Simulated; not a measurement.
**C (Fd-3m): optical spectrum, by script**

The task is an optical spectrum, for C (Fd-3m).

All numbers are computed with an electronic-structure code, driven from Python. Level of theory: DFT PBE+D4, plane waves, PAW.

**Measured values to compare with.**

“Fermi level pinning by defects can explain the large reported carbon 1s binding energy variations in diamond”, 2019, arxiv:1902.02958 quotes, for a bulk crystal of C: band gap 5.5 eV.

The runs below are set against these values where they give the same quantity.

## (1) Starting point

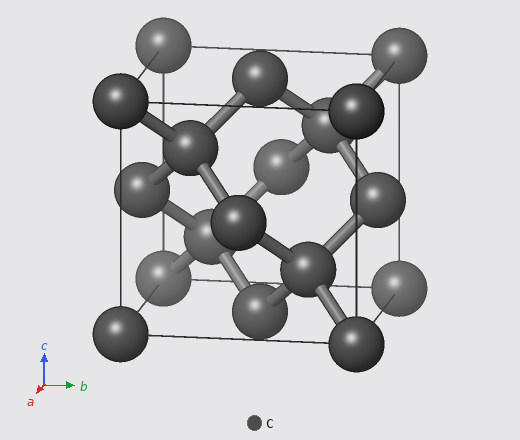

The starting structure, viewed slightly off an axis; carbon dark grey. The cell is the conventional one. Atoms on cell faces are repeated.

No structure file is read: the coordinates are typed or built in the script.

## (2) The script

Input file optics.py:

```python
"""Independent-particle optical spectrum of C."""

import dft as az
import matplotlib.pyplot as plt
import numpy as np

material = (
    az.Lattice.of([0.0, 1.78337, 1.78337], [1.78337, 0.0, 1.78337], [1.78337, 1.78337, 0.0])
    .atom("C", [0.0, 0.0, 0.0])
    .atom("C", [0.25, 0.25, 0.25])
)

model = material.calculation()
model = model.functional("pbe", dispersion="d4")
model = model.pseudopotentials("paw")
model = model.basis(21 * az.Ha).kpoints(12, center="gamma")
model = model.occupations("fixed")
model = model.optics(energy_step=0.05, nscf_kmesh=(12, 12, 12), broadening_width=0.2)
outcome = model.run()
spectra = outcome.optics()
energy, filling = np.asarray(spectra.photon_energy_ev), spectra.band_filling
gapped = filling.kind == "insulating"
eps1 = np.asarray(filling.eps1 if gapped else filling.eps1_interband)[:3].mean(axis=0)
eps2 = np.asarray(filling.eps2 if gapped else filling.eps2_interband)[:3].mean(axis=0)
print("filling:", filling.kind, "- valid up to", round(spectra.valid_up_to_ev, 2), "eV,", spectra.n_bands, "bands")
top = min(12, spectra.valid_up_to_ev)
# mean of xx, yy and zz; between bands only where the bands are partly filled
shown = energy <= top
plt.figure(figsize=(4.8, 3.2))
plt.plot(energy[shown], eps1[shown], label="eps1")
plt.plot(energy[shown], eps2[shown], label="eps2")
plt.xlabel("photon energy (eV)")
plt.legend()
plt.tight_layout()
plt.savefig("optics.png", dpi=100)
peak = int(np.argmax(np.where(shown & (energy > 0.3), eps2, 0)))
print(f"strongest absorption at {energy[peak]:.2f} eV, eps2 = {eps2[peak]:.2f}")
if gapped:
    print("eps_inf, bands beyond those summed included:", np.round(filling.eps_inf[:3], 3))
print("f-sum electrons:", np.round(filling.get("f_sum_n_eff"), 3))
```

## (3) Launch

Started as:

```console
$ python optics.py
```

Standard output:

```text
filling: insulating - valid up to 12.68 eV, 8 bands
strongest absorption at 11.15 eV, eps2 = 29.14
eps_inf, bands beyond those summed included: [5.958 5.958 5.958]
f-sum electrons: [5.475 5.475 5.475]
```

Run time: 9.1 s. Hardware: 1 thread of Arm Neoverse V1, shared host; peak memory 0.43 GiB.

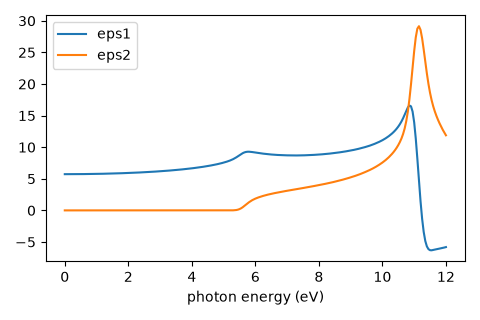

optics.png, as the script drew it.

## (4) What the engine kept of the run

The report of the run holds:

```tsv
item	value
SCF cycles in all	7
k-points solved	72
plane waves	339
bands	8
valence electrons	8
free energy (eV)	-502.04880
Fermi level (eV)	13.313
lowest empty less highest filled level on the mesh, by band count (eV)	4.163
```

## (5) Outcome

```
               quantity                             value
            free energy  -502.0488 eV (-251.0244 eV/atom)
        gap on the mesh                           4.16 eV
strongest absorption at                          11.15 eV
   spectrum valid up to                          12.68 eV
```

In words: The spectrum is that of independent particles, from transitions between bands: no excitons. The bands solved make it valid up to 12.68 eV only. On the mesh the gap is 4.16 eV; the true edges may lie between its points. A measured gap of C is 5.5 eV (quoted in “Fermi level pinning by defects can explain the large reported carbon 1s binding energy variations in diamond”, 2019, arxiv:1902.02958); the calculated 4.16 eV misses it by -24.3 %. 2 values of this kind are on record in papers (5.47 to 5.5 eV); this one was drawn at random among those near their median. Semilocal functionals underestimate gaps, which is the main cause of such a shortfall; excitons and temperature, left out, lower measured gaps and so can't explain it. Independent-particle spectra on Kohn-Sham bands hold no excitons.
